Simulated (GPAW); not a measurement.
Consider Cu3N (Pm-3m).

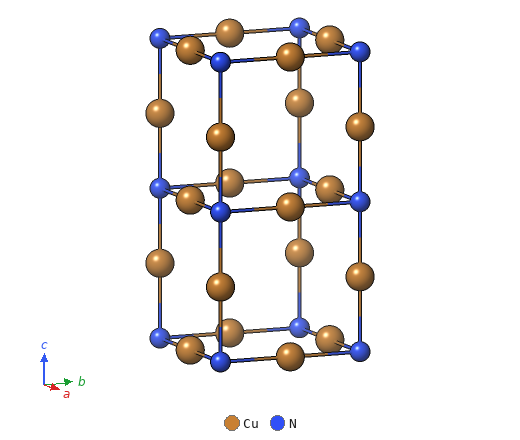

The structure (copper orange, nitrogen blue). 1×1×2 cells are drawn. Some periodic images of atoms are drawn too.

```xyz
4
Lattice="3.8070 0.0000 0.0000 0.0000 3.8070 0.0000 0.0000 0.0000 3.8070" Properties=species:S:1:pos:R:3 pbc="T T T"
Cu    0.0000    0.0000    1.9035
Cu    0.0000    1.9035    0.0000
Cu    1.9035    0.0000    0.0000
N     0.0000    0.0000    0.0000
```

Absorber: atom 4, with 6 Cu at 1.90 Å (octahedral, site symmetry m-3m). Method: GPAW, PBE, full core hole (charged cell), 16-atom cell with 6.6 Å between holes, 4×4×4 k points, dipole transitions, Gaussian full width 0.9 eV up to 4 eV, rising linearly to 3.5 eV at 25 eV.

The database entry behind the starting cell differs from later determinations by our own check (0.1 to 0.3 % short, probably kX units), so it need not match the best structure at ambient conditions.

Question: Where do the maxima of the N K edge fall?

Main maxima up to 24 eV above the zero (height): 2.0 eV (2.91), 6.3 eV (1.89) and 15.6 eV (1.26). A K edge sees empty p states on the absorber. The total-energy difference plus the lowest empty eigenvalue puts the zero at 406.21 eV. One term is added: -7.82 eV, since the hole is spin-paired here and a spin-polarised one costs that much less in the free atom (computed apart). The photon energy is then 398.39 eV. The functional and the charged cell's background leave an error of a few eV in such absolute values.

The N K spectrum (energy from the lowest empty level; intensity scaled to a mean of 1 over the first 20 eV):

| E (eV) | intensity |
| --- | --- |
| -2.0 | 0.00 |
| -0.5 | 0.00 |
| 1.0 | 0.87 |
| 2.5 | 2.55 |
| 4.0 | 1.34 |
| 5.5 | 1.08 |
| 7.0 | 1.50 |
| 8.5 | 0.28 |
| 10.0 | 0.27 |
| 11.5 | 0.41 |
| 13.0 | 0.72 |
| 14.5 | 1.09 |
| 16.0 | 1.23 |
| 17.5 | 0.90 |
| 19.0 | 0.75 |
| 20.5 | 0.60 |
| 22.0 | 0.55 |
| 23.5 | 0.52 |
| 25.0 | 0.45 |
| 26.5 | 0.42 |
| 28.0 | 0.51 |
| 29.5 | 0.67 |
| 31.0 | 0.70 |

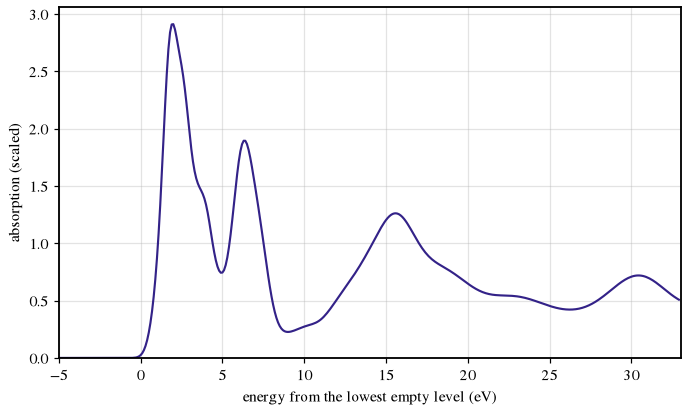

The N K edge.

The mesh is coarse (0.29 Å⁻¹ between points), so small maxima may be mesh ripples. The structure is a published determination, not relaxed.

What the underlying runs cost (GPAW, PBE, Cu3N, cutoff 500 eV), all on 4 MPI ranks of Arm Neoverse V2, shared host:

| run | atoms | k-mesh | spectrum's k-mesh | empty bands | core hole | wall time |
| --- | --- | --- | --- | --- | --- | --- |
| SCF | 4 | 7×7×7 | – | – | – | 4.5 s |
| core-level spectrum | 16 | 4×4×4 | 4×4×4 | 134 | FCH | 1.8 min |

[Banner, clock and machine lines of the logs are left out without a mark of their own.]

[Logs are printed without paths, hosts, clocks, repeated set-up lines and the standing remarks that a program may print on its own settings, such as how far it seeks lower states.]

[Hosts, paths, dates, database ids (printed as entryN), source tags and the programs' standing remarks are cut or masked in the printed files.]

[Lists of maxima count a maximum above −3 eV only where it reaches 4 % of the highest in the window and stands out from its surroundings by 2 % of it (1.5 % where it reaches 55 %); shoulders and weaker maxima are passed over, and of the rest the first, up to two pre-edge ones and the few strongest are named.]
